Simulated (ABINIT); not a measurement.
# A GW chain in ABINIT: HgS (Cinnabar), part 3 of 3

Aim: the G0W0 gap of HgS (Cinnabar) on PBE, step by step.

ABINIT 10.8.3; PBE and many-body steps on it, plane waves. Known limits of the many-body steps: not at the basis limit; no spin-orbit coupling; coarse k mesh.

So far. Step 3 (Bands along the symmetry lines): The gap is 1.407 eV, −0.034 eV from the run before at this level. Step 4 (Empty states on the mesh, 3×3×2 mesh, 159 bands): On this mesh the gap is 1.441 eV.

## Step 5: Screening, 3×3×2 mesh, 145 bands, screening to 108.8 eV

The RPA dielectric matrix is built and inverted for each q.

This step: RPA screening on PBE, plane waves, norm-conserving pseudopotentials.

Contents of run.abi:

```
acell 3*1.0 Angstrom
rprim 
  4.145000000008 -0.000000000002 0.000000000000
  -2.072500000002 3.589675298694 0.000000000000
  0.000000000000 0.000000000000 9.496000000000
ntypat 2
znucl 80 16
natom 6
typat 1 1 1 2 2 2
xred 
  0.719800000000 0.000000000000 0.666666666667
  0.000000000000 0.719800000000 0.333333333333
  0.280200000000 0.280200000000 0.000000000000
  0.488900000000 0.000000000000 0.166666666667
  0.000000000000 0.488900000000 0.833333333333
  0.511100000000 0.511100000000 0.500000000000
pp_dirpath "pseudos"
pseudos "Hg.upf, S.upf"
ecut 29
ngkpt 3 3 2
nshiftk 1
shiftk 0 0 0
kptopt 1
chksymbreak 0
istwfk *1
occopt 1
irdwfk 1
optdriver 3
nband 145
ecuteps 4
inclvkb 2
awtr 1
symchi 1
indata_prefix "in"
outdata_prefix "out"
tmpdata_prefix "tmp"
```

Command:

```console
> OMP_NUM_THREADS=1 mpirun -n 16 abinit run.abi > log
```

Numbers of over 12 decimals in the logs are rounded to 6 here.

Log:

```text
.Version 10.8.3 of ABINIT. v10.8.2 released Aug 2026.

 Symmetries : space group P3_2 2 1 (#154); Bravais hP (primitive hexag.)
[... echo of the input left out ...]
== DATASET  1 ==================================================================
-   mpi_nproc: 16, omp_nthreads: 1 (-1 if OMP is not activated)

--- !DatasetInfo
iteration_state: {dtset: 1, }
dimensions: {natom: 6, nkpt: 6, mband: 145, nsppol: 1, nspinor: 1, nspden: 1, mpw: 7195, }
cutoff_energies: {ecut:  29.0, pawecutdg:  -1.0, }
electrons: {nelect:   7.80000000E+01, charge:   0.00000000E+00, occopt:   1.00000000E+00, tsmear:   1.00000000E-02, }

 SCREENING: Calculation of the susceptibility and dielectric matrices

 Based on a program developped by R.W. Godby, V. Olevano, G. Onida, and L. Reining.
 Incorporated in ABINIT by V. Olevano, G.-M. Rignanese, and M. Torrent.
.Using double precision arithmetic ; gwpc =  8

[... cell and pseudopotentials left out ...]
--------------------------------------------------------------------------------

 ==== K-mesh for the wavefunctions ====
 Number of points in the irreducible wedge :     6
[... list of points left out ...]
 Together with  6 symmetry operations and time-reversal symmetry
 yields    18 points in the full Brillouin Zone.

 ==== Q-mesh for the screening function ====
 Number of points in the irreducible wedge :     6
[... list of points left out ...]
 Together with  6 symmetry operations and time-reversal symmetry
 yields    18 points in the full Brillouin Zone.

 setmesh: FFT mesh size selected  =    24x   24x   60
          total number of points  =        34560

 vcoul_init : cutoff-mode = AUXILIARY_FUNCTION
 q-points for optical limit:   1
     1)      0.000010    0.000020    0.000030

- screening: taking advantage of time-reversal symmetry
- Maximum band index for partially occupied states nbvw = 39
- Remaining bands to be divided among processors   nbcw = 106
- Number of bands treated by each node ~6

 Number of electrons calculated from density =   78.0000; Expected =   78.0000
 average of density, n =  0.081805
 r_s =    1.4290
 omega_plasma =   27.5895 [eV]

 calculating chi0 at frequencies [eV] :
  1    0.000000E+00    0.000000E+00
  2    0.000000E+00    2.758954E+01

--------------------------------------------------------------------------------
  q-point number  1        q = ( 0.000000, 0.000000, 0.000000) [r.l.u.]
--------------------------------------------------------------------------------
[... chi0 elements left out ...]
 For q-point:  0.000010 0.000020 0.000030
  dielectric constant =   8.5154
  dielectric constant without local fields =   9.8703

  Average fulfillment of the sum rule on Im[epsilon] for q-point    1 :     56.38  [%]
[... wings left out ...]
  q-point number  2        q = ( 0.333333, 0.000000, 0.000000) [r.l.u.]
--------------------------------------------------------------------------------
[... chi0 elements left out ...]
  Average fulfillment of the sum rule on Im[epsilon] for q-point    2 :     57.83  [%]

 [... 4 further q-points ...]
```

Run time: 67 s. Hardware: 16 MPI ranks of Arm Neoverse N1, shared host; peak memory 4.9 GiB; 18 min of CPU time.

This step gave:

```
ε∞ with local fields, on this mesh, along the program's q direction : 8.515
the same without local fields                                       : 9.870
plasma frequency                                                    : 27.59 eV
plane waves in the screening matrix                                 : 389
```

Local fields lower ε∞ by 14 %. On a Γ-centred mesh this coarse the value itself is usually too large, while a short band sum pulls it down.

## Step 6: Self-energy, 3×3×2 mesh, 145 bands, screening to 108.8 eV

The self-energy is evaluated for the states that the input lists, and the levels follow from it, in one-shot runs by the linearised quasiparticle equation.

This step: G0W0 on PBE, plane waves, norm-conserving pseudopotentials.

Edit run.abi of step 5 so:

```diff
@@ -27,8 +27,15 @@
 irdwfk 1
-optdriver 3
+optdriver 4
 nband 145
+gwcalctyp 0
+ecutsigx 29
+symsigma 1
+nkptgw 1
+kptgw 
+  0.0000000000 0.0000000000 0.0000000000
+bdgw 
+  38 42
 ecuteps 4
-inclvkb 2
-awtr 1
-symchi 1
+irdscr 1
+ppmodel 1
 indata_prefix "in"
```

Log:

```text
.Version 10.8.3 of ABINIT. v10.8.2 released Aug 2026.

 Symmetries : space group P3_2 2 1 (#154); Bravais hP (primitive hexag.)
[... echo of the input left out ...]
== DATASET  1 ==================================================================
-   mpi_nproc: 16, omp_nthreads: 1 (-1 if OMP is not activated)

--- !DatasetInfo
iteration_state: {dtset: 1, }
dimensions: {natom: 6, nkpt: 6, mband: 145, nsppol: 1, nspinor: 1, nspden: 1, mpw: 7195, }
cutoff_energies: {ecut:  29.0, pawecutdg:  -1.0, }
electrons: {nelect:   7.80000000E+01, charge:   0.00000000E+00, occopt:   1.00000000E+00, tsmear:   1.00000000E-02, }

 SIGMA: Calculation of the GW corrections

 Based on a program developped by R.W. Godby, V. Olevano, G. Onida, and L. Reining.
 Incorporated in ABINIT by V. Olevano, G.-M. Rignanese, and M. Torrent.
.Using double precision arithmetic ; gwpc =  8

[... cell and pseudopotentials left out ...]
--------------------------------------------------------------------------------

 ==== K-mesh for the wavefunctions ====
 Number of points in the irreducible wedge :     6
[... list of points left out ...]
 Together with  6 symmetry operations and time-reversal symmetry
 yields    18 points in the full Brillouin Zone.

 ==== Q-mesh for screening function ====
 Number of points in the irreducible wedge :     6
[... list of points left out ...]
 Together with  6 symmetry operations and time-reversal symmetry
 yields    18 points in the full Brillouin Zone.

 vcoul_init : cutoff-mode = AUXILIARY_FUNCTION
 q-points for optical limit:   1
     1)      0.000010    0.000020    0.000030
 setmesh: FFT mesh size selected  =    36x   36x   90
          total number of points  =       116640

 Number of electrons calculated from density =   78.0000; Expected =   78.0000
 average of density, n =  0.081805
 r_s =    1.4290
 omega_plasma =   27.5895 [eV]

 === KS Band Gaps ===
  >>>> For spin  1
   Minimum direct gap =   1.4408 [eV], located at k-point      :   0.0000  0.0000  0.0000
   Fundamental gap    =   1.4408 [eV], Top of valence bands at :   0.0000  0.0000  0.0000
                                       Bottom of conduction at :   0.0000  0.0000  0.0000
 SIGMA fundamental parameters:
 PLASMON POLE MODEL  1
 number of plane-waves for SigmaX                 7195
 number of plane-waves for SigmaC and W            389
 number of plane-waves for wavefunctions          7195
 number of bands                                   145
 number of independent spin polarizations            1
 number of spinorial components                      1
 number of k-points in IBZ                           6
 number of q-points in IBZ                           6
 number of symmetry operations                       6
 number of k-points in BZ                           18
 number of q-points in BZ                           18
 number of frequencies for dSigma/dE                 9
 frequency step for dSigma/dE [eV]                0.25
 number of omega for Sigma on real axis              0
 max omega for Sigma on real axis  [eV]           0.00
 zcut for avoiding poles [eV]                     0.10

 EPSILON^-1 parameters (SCR file):
 dimension of the eps^-1 matrix on file            389
 dimension of the eps^-1 matrix used               389
 number of plane-waves for wavefunctions          7195
 number of bands                                   145
 number of q-points in IBZ                           6
 number of frequencies                               2
 number of real frequencies                          1
 number of imag frequencies                          1

 matrix elements of self-energy operator (all in [eV])

 Perturbative Calculation

--- !SelfEnergy_ee
iteration_state: {dtset: 1, }
kpoint     : [   0.000,    0.000,    0.000, ]
spin       : 1
KS_gap     :    1.441
QP_gap     :    2.290
Delta_QP_KS:    0.849
data: !SigmaeeData |
     Band     E0 <VxcDFT>   SigX SigC(E0)      Z dSigC/dE  Sig(E)    E-E0       E
       38   5.528 -14.925 -17.528   2.537   0.789  -0.267 -14.977  -0.051   5.477
       39   5.528 -14.925 -17.528   2.537   0.789  -0.267 -14.977  -0.051   5.477
       40   6.969 -14.971 -11.802  -2.182   0.807  -0.239 -14.174   0.797   7.766
       41   8.914 -11.785  -7.668  -3.280   0.819  -0.221 -11.100   0.685   9.599
       42   8.914 -11.785  -7.668  -3.280   0.819  -0.221 -11.100   0.685   9.599

== END DATASET(S) ==============================================================
================================================================================

 -outvars: echo values of variables after computation  --------
           etotal      0.0000000000E+00
            nband         145
             nkpt           6
          spgroup         154
 [... the other variables as echoed above ...]

 Calculation completed.
```

It took 9.1 s on 16 MPI ranks; peak memory 3 GiB.

Numbers from this step:

```
G0W0 gap on the points computed              : 2.289 eV
starting gap on the mesh                     : 1.441 eV
k of the valence top                         : 0, 0, 0
k of the conduction bottom                   : 0, 0, 0
Z at the valence top                         : 0.789
Z at the conduction bottom                   : 0.807
least direct G0W0 gap on the computed points : 2.289 eV
```

The gap on the mesh goes from 1.44 eV to 2.29 eV, a correction of +0.85 eV.

Limits: finite bands, cutoff and mesh; no spin-orbit coupling; coarse k mesh. v1 is the top filled band, c1 the lowest empty one. The levels before and after the correction (eV, zero at the valence-band top of each column):

|  | conduction bottom | valence top |
| --- | --- | --- |
| Kohn-Sham | 1.44 | 0.00 |
| G0W0 | 2.29 | 0.00 |

|  | level | energy (eV) |
| --- | --- | --- |
| Kohn-Sham | Γ v2-v1 | 0.000 |
| Kohn-Sham | Γ c1 | 1.441 |
| Kohn-Sham | Γ c2-c3 | 3.386 |
| G0W0 | Γ v2-v1 | 0.000 |
| G0W0 | Γ c1 | 2.289 |
| G0W0 | Γ c2-c3 | 4.122 |

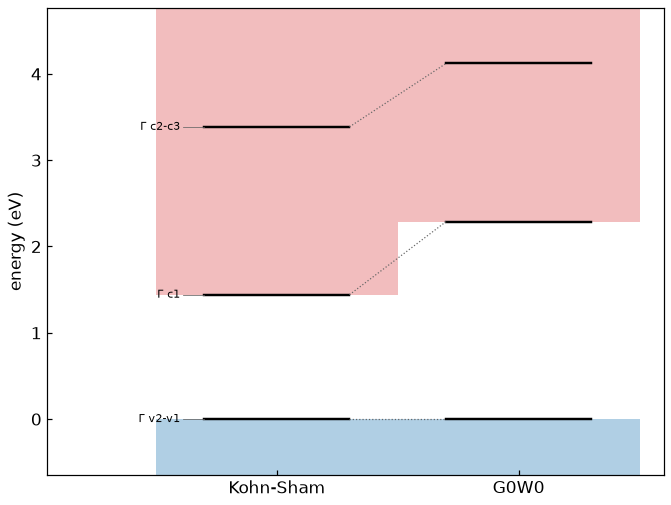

Levels before and after the correction. Shaded: valence and conduction bands.

## Step 7: Where the time went

Times are wall times on 16 MPI ranks of Arm Neoverse N1, shared host, good to a factor of about two.

| step | time | share | memory (GiB) |
| --- | --- | --- | --- |
| ground state | 39 s | 14 % | 1.5 |
| bands along the symmetry lines | 76 s | 27 % | 1.5 |
| empty states on the mesh | 88 s | 32 % | 1.2 |
| screening | 67 s | 24 % | 4.9 |
| self-energy | 9.1 s | 3 % | 3.0 |

## Step 8: Outcome

| Property | Result |
| --- | --- |
| PBE gap | 1.41 eV, indirect (only 34 meV under the direct gap) |
| G0W0 gap on the mesh | 2.29 eV |
| G0W0 gap over the zone (rigid shift) | 2.26 eV |
| GW settings | 3×3×2 mesh, 145 bands, screening to 108.8 eV, Godby-Needs plasmon pole |
| known limits | not at the basis limit; no spin-orbit coupling; coarse k mesh |

What this shows: G0W0 moves the gap on the mesh from 1.44 eV to 2.29 eV (+0.85 eV), with Z of 0.79 and 0.81 at the edges. The mesh misses the band edges by 0.03 eV in all; a rigid shift gives 2.26 eV for the zone. Local fields lower the RPA ε∞ on this mesh from 9.87 to 8.52; a Γ-centred mesh this coarse tends to raise both, most where the direct gap is narrow, while a short band sum lowers them. Only 1 of the mesh's irreducible points was corrected, so a valley elsewhere could overtake. Bands and cutoff are finite, so the gap is not at the basis limit. The miss can reach some tenths of an eV and take either sign; the mesh is an error of its own. In the G0W0 run levels were corrected at 1 k point alone, so a gap called «on the mesh» is the least over those, and an edge elsewhere would be missed. The 3×3×2 mesh is coarse for this cell, which bears on the long-range parts of exchange and screening. The many-body steps are scalar-relativistic: spin-orbit coupling is not in them.

[Paths, hosts, dates, memory and timing lines, banners, echoed tables and standing remarks are left out of the program output.]

[Logs are printed without paths, hosts, clocks, repeated set-up lines and the standing remarks that a program may print on its own settings, such as how far it seeks lower states.]

[Runs of the session that timed out or met a known fault of the program may be left out.]

[Hosts, paths, dates, database ids (printed as entryN), source tags and the programs' standing remarks are cut or masked in the printed files.]

[G0W0 gaps are taken among the corrected bands and points alone; a level outside them can change the order at an edge.]

[Where the unnamed code stands beside ABINIT at settings called matched, ABINIT's density can come from a denser mesh and the files from another edition; pairs whose starting gaps differed by over 0.03 eV were left out, so agreement reads better than it is.]
